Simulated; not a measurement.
# The crystal structure of TiAl

TiAl, orthorhombic, space group Pmma (No. 51), with a = 4.581 Å, b = 2.837 Å and c = 4.851 Å. The picture shows the structure after relaxing cell and atoms with PBEsol.

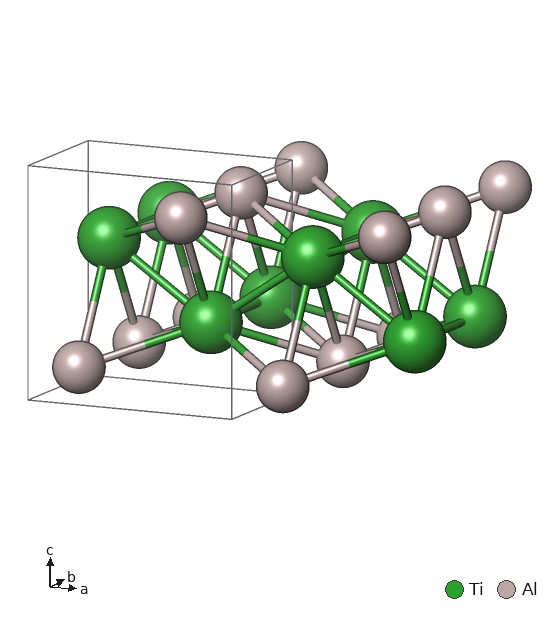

Thin lines mark the conventional cell.

Around each Ti lie four Ti, 2.77–2.84 Å away. Around each Al lie eight Ti, 2.80–2.83 Å away.

The conventional cell holds 2 formula units in 63.1 Å³, which makes a density of 3.94 g/cm³.

Cost of the run (cell relaxation, PBEsol, TiAl, 4 atoms, k-mesh 10×14×10, cutoff 420 eV): 12 s of wall time on 4 threads of Arm Neoverse V1, shared host.
